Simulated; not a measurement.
# Single-point calculation, with input and output: RbBH$_{4}$

- system: RbBH$_{4}$ (F-43m, 6 atoms in the cell)
- method: DFT PBE, scalar-relativistic, plane waves, PAW, no spin polarisation

The structure derives from a Materials Project entry. Figures and captions count atoms from 1; the log counts them from 0 in places.

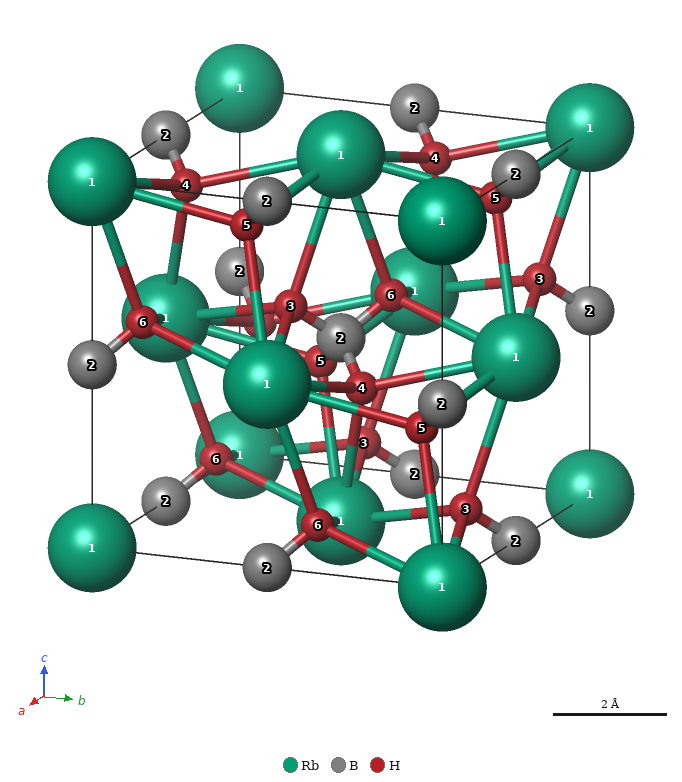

**Figure 1.** The input geometry (ball-and-stick view of the cell 4 times as large as that of the calculation, set on its symmetry axes, seen slightly off an axis; atoms are numbered from 1 in the order of the input).

Input:
```yaml
crystal:
  lattice:
    - [0.0, 3.3852882218, 3.3852882218]
    - [3.3852882218, 0.0, 3.3852882218]
    - [3.3852882218, 3.3852882218, 0.0]
  atoms:
    - { symbol: Rb, position: [0.0, 0.0, 0.0] }
    - { symbol: B, position: [0.5, 0.5, 0.5] }
    - { symbol: H, position: [0.6010972878, 0.6010972878, 0.6010972878] }
    - { symbol: H, position: [0.1967081367, 0.6010972878, 0.6010972878] }
    - { symbol: H, position: [0.6010972878, 0.6010972878, 0.1967081367] }
    - { symbol: H, position: [0.6010972878, 0.1967081367, 0.6010972878] }
basis:
  ecutwfc: 520.0
kpoints:
  mp_grid: { grid: [6, 6, 6] }
hamiltonian:
  xc: pbe
scf:
  occupations: { method: gaussian, width: 0.05 }
output:
  forces: true
  stress: true
  eigenvalues: true
```

Command:
```bash
dft run input.yaml --threads 1 --pin off --max-ram 2048MiB --backend cpu --events-out ev --progress --plain --runs-dir out
```

The program's output:
```
Engine: dft, aarch64-unknown-linux-gnu
Pseudopotentials: kind: paw
Pseudopotential: Rb, paw, valence charge 9, recommended cutoff 420 eV (normal), Rb.paw
Pseudopotential: B, paw, valence charge 3, recommended cutoff 420 eV (normal), B.paw
Pseudopotential: H, paw, valence charge 1, recommended cutoff 420 eV (normal), H.paw
Functional definition: PBE
  parameter kappa = 0.804
  parameter beta = 0.06672455060314922
  exchange = pbe_x(kappa = kappa, mu = beta*pi^2/3)
  correlation = pbe_c(beta = beta)
Crystal: 6 atoms, lattice volume = 77.592 Å³
Basis set: ecut = 520 eV, 2085 PW (Γ), exchange–correlation on 72×72×72 points (8 copies of the dense FFT grid, shifted against one another)
Bands: 14, of which v1, the nominal top of the filled ones, is band 8 counted from 1 (7 counted from 0)
Symmetry: 24 space group operations
Space group: F-43m (ITA 216), of the structure as read, at distance tolerance 4.3e-5 Å
k-points: 16 of 216 (time reversal used)
Non-local potential: Rb, projectors of the file, l = 0: 3, l = 1: 2, l = 2: 2
Non-local potential: B, projectors of the file, l = 0: 2, l = 1: 2, l = 2: 1
Non-local potential: H, projectors of the file, l = 0: 2, l = 1: 1
PAW form: soft (Blöchl's): semilocal exchange-correlation on the pseudo side does not see the compensation charge
PAW one-centre angular grid: Rb, 110 points (default); XC on 64 Gauss nodes
PAW one-centre angular grid: B, 110 points (default); XC on 64 Gauss nodes
PAW one-centre angular grid: H, 110 points (default); XC on 64 Gauss nodes
Initial density: superposition of atomic densities (neutral atoms: chi_scale 0, normalization atom), corrected by the library's trained network
Initial wavefunctions: pseudopotential atomic-orbital guess
Functional: x = pbe(κ = 0.804, μ = 0.2195149727645171), c = pbe(β = 0.06672455060314922)
SCF iter   1: F=—  HF=-3489.016375 eV  |F-HF|=—  |Δ(HF+E_count)|=         —  Δρ=9.77e-4  dr2=1.19e-3  ethr=1.77e-3  ⟨swp⟩=6.4  Hψ=1544  notcnv=0
preconditioner: auto → none  [insulator: Δε(μ)=6.153 eV  Ē_g=13.618 eV  σ=0.050 eV  W_gap=1.00  n_scr=14 (ndim 8)  ℏωp=15.8 eV  f_vac=0.074  D(μ)=0.00/eV (n_scr^D=0)  ε∞_Penn≈2.3]
SCF iter   2: F=—  HF=-3489.017819 eV  |F-HF|=—  |Δ(HF+E_count)|=   1.44e-3  Δρ=4.76e-4  dr2=2.49e-4  ethr=7.43e-6  ⟨swp⟩=2.0  Hψ=502  notcnv=0  defer=7
SCF iter   3: F=—  HF=-3489.018210 eV  |F-HF|=—  |Δ(HF+E_count)|=   3.91e-4  Δρ=2.16e-4  dr2=3.40e-5  ethr=1.56e-6  ⟨swp⟩=2.0  Hψ=286  notcnv=0  defer=2
automatic band count: iteration 3 solves 13 bands in place of 14: the levels show a gap, and the empty bands left out lie too high to hold charge; the band table lists the bands solved (type scf.n_extra_bands for more)
SCF iter   4: F=—  HF=-3489.018311 eV  |F-HF|=—  |Δ(HF+E_count)|=   1.01e-4  Δρ=4.47e-5  dr2=1.25e-6  ethr=2.12e-7  ⟨swp⟩=2.1  Hψ=321  notcnv=0  defer=2
iter 5 did not close the SCF: its close was put off for the readings that it lacked (scf_convergence_deferred on its scf_iter line)
SCF iter   5: F=-3489.018315 eV  HF=-3489.018315 eV  |F-HF|=5.59e-8  |Δ(HF+E_count)|=   4.81e-6  Δρ=5.44e-6  dr2=1.42e-8  ethr=7.82e-9  ⟨swp⟩=2.1  Hψ=309  notcnv=0  defer=2
SCF iter   6: F=-3489.018315 eV  HF=-3489.018315 eV  |F-HF|=5.63e-10  |Δ(HF+E_count)|=   6.76e-8  Δρ=6.06e-7  dr2=2.41e-10  ethr=8.87e-11  ⟨swp⟩=6.4  Hψ=1076  notcnv=0
SCF 1 converged in 6 iterations: F = -3489.018315 eV  dr2 = 2.41e-10
  greatest PAW one-centre occupation: 0.973 electrons in one spin orbital (limit 2), on the Rb atom at site 0 (counted from 0), in its partial waves of l = 0
SCF converged after 6 iterations
Free energy (F): -3489.018315 eV
Harris-Foulkes:  -3489.018315 eV  (|F-HF|=5.63e-10)
Internal energy: -3489.018315 eV  (E = F + TS)
E sigma→0 (E₀):  -3489.018315 eV
Fermi energy:    2.434116 eV
--- Per-component energies (eV) ---
  E_band       = -116.031796
  E_kinetic    = 302.406301
  E_local      = -705.446400  (includes V_loc(G=0)·N_el)
  E_nonlocal   = 191.719307
  E_hartree    = 181.332477
  E_xc         = -201.240933
  E_vxc        = -224.614860  (∫ρ·V_xc dr)
  E_paw        = -2699.156534  (= ΣΔE_a)
  E_vpaw       = -42.759517  (= ΣTr[D̂ρ^β])
  E_aug_tail   = -0.001343  (compensation charges beyond the density's cutoff)
  E_ewald      = -558.631190
  E_smearing   = -0.000000  (= −TS)
  E_closure    = 0.000000  (closes the sum)
  Σ components = -3489.018315   (vs F -3489.018315, Δ=0.00e0)
--- Forces (eV/Å), atoms counted from 1 ---
  atom   1  Rb     0.00000000    -0.00000000     0.00000000
  atom   2  B      0.00000000    -0.00000000     0.00000000
  atom   3  H      0.52355050     0.52355050     0.52355050
  atom   4  H      0.52355050    -0.52355050    -0.52355050
  atom   5  H     -0.52355050    -0.52355050     0.52355050
  atom   6  H     -0.52355050     0.52355050    -0.52355050
  max |Σ_I F_I| component: 2.22e-16 eV/Å
--- Stress (GPa, compression-positive) ---
        4.474030      -0.000000      -0.000000
       -0.000000       4.474030       0.000000
       -0.000000       0.000000       4.474030
  P = ⅓ Tr σ = 4.4740 GPa (44.740 kbar)
--- Band table (eV; the first three rows and the last of 16) ---
  k-point 0: bands = ["-24.0961", "-8.1656", "-8.1656", "-8.1656", "-6.4858", "-0.6442", "-0.6442", "-0.6442", "6.0104", "7.1929", "7.1929", "7.1929", "8.7747"]
  k-point 1: bands = ["-24.0934", "-8.3138", "-8.1689", "-8.1689", "-6.2548", "-0.9313", "-0.7151", "-0.7151", "6.4156", "7.0490", "7.4780", "7.4780", "9.1924"]
  k-point 2: bands = ["-24.0879", "-8.5441", "-8.1756", "-8.1756", "-5.8351", "-1.4783", "-0.8511", "-0.8511", "6.7698", "7.6695", "8.3414", "8.3414", "10.0934"]
  k-point 15: bands = ["-24.0817", "-8.3766", "-8.3178", "-8.2932", "-5.9478", "-1.3461", "-0.9662", "-0.7689", "6.2101", "8.0897", "8.6734", "10.2642", "10.4599"]
```

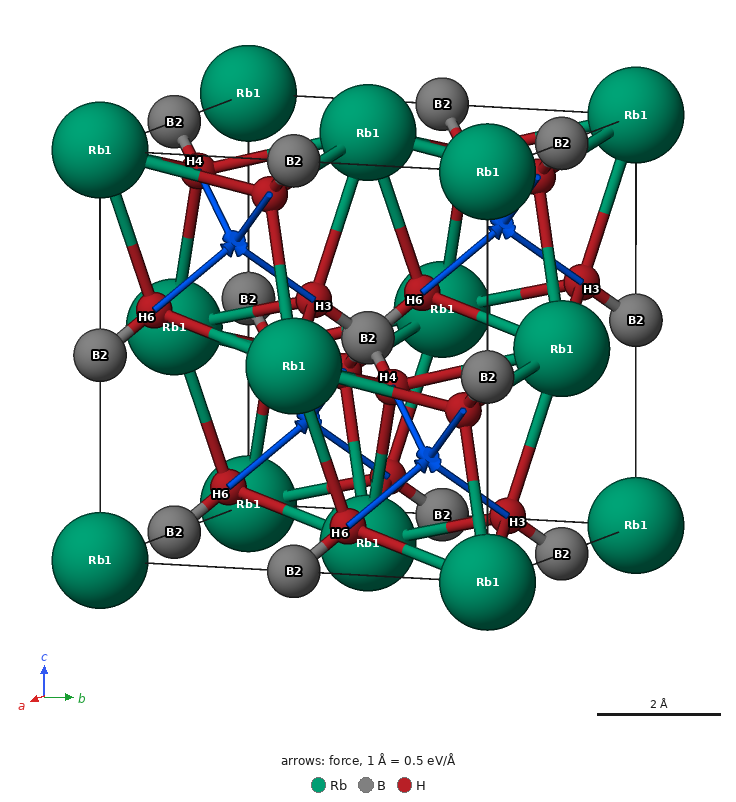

**Figure 2.** Forces on the atoms as blue arrows (ball-and-stick view of the cell 4 times as large as that of the calculation, set on its symmetry axes, seen slightly off an axis; atoms are numbered from 1 in the order of the input). The largest act on all 4 H atoms (0.91 eV/Å). The geometry is not a stationary point of this energy.

Key numbers:

| quantity | value |
| --- | --- |
| outcome | converged |
| space group (tolerance 0.01 Å) | F-43m (216) |
| electrons treated | 16 |
| free energy | −3489.0183 eV |
| Fermi energy | 2.434 eV |
| gap on the k-point mesh | 6.16 eV |
| pressure | 4.47 GPa |
| largest force (length of the vector) | 0.907 eV/Å |
| hardware | 1 thread of Arm Neoverse V1, 24 GiB of memory available, shared host |
| wall time | 2.7 s |
| peak memory | 0.32 GiB |
